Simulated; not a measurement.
# PdTe: phonon widths from electron–phonon coupling

PdTe (space group P6₃/mmc, No. 194), with a = 4.157 Å and c = 5.612 Å. Computed with PBEsol: phonons by linear response on 3 × 3 × 2 wavevectors and couplings interpolated to a 24 × 24 × 12 mesh, at the computed lattice constants. The area of each dot shows the half width of that phonon.

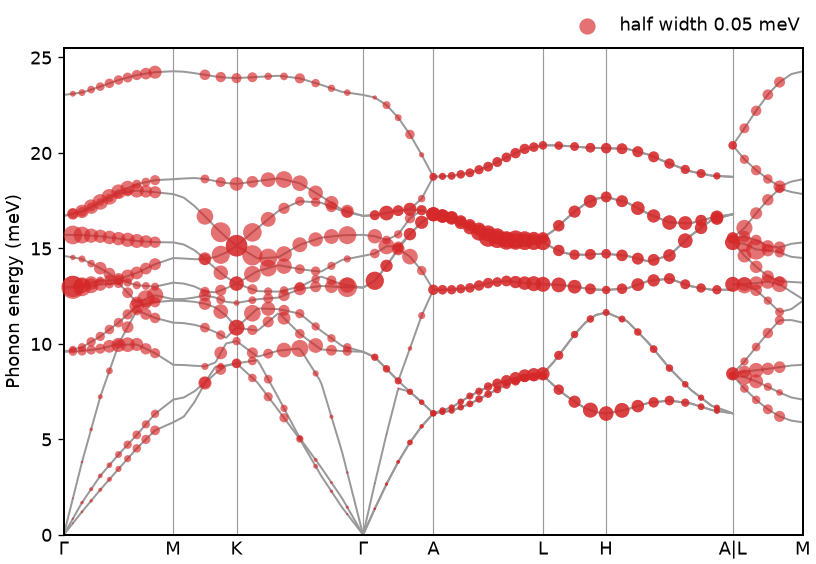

Phonons decay into electron–hole pairs, which gives them a width. The largest half width on these lines is 0.10 meV, for a phonon of 13.0 meV between Γ and M, about 8 % of the way from Γ. Dots stand at the 54 wavevectors for which widths are at hand; bare stretches of the lines say nothing on damping. Summed over the whole zone the coupling constant is λ = 0.61. Halving the mesh of the coupling within this run changes λ by 8 %, so it is settled no better than that.

Run time: 1.9 min on 1 × NVIDIA GB200 (shared by up to 2 runs) with 16 threads of Arm Neoverse V2, shared host (DFPT phonons and electron-phonon coupling, PBEsol, TePd, 4 atoms, k-mesh 15×15×10, cutoff 420 eV, q-mesh 3×3×2, dense mesh 24×24×12).
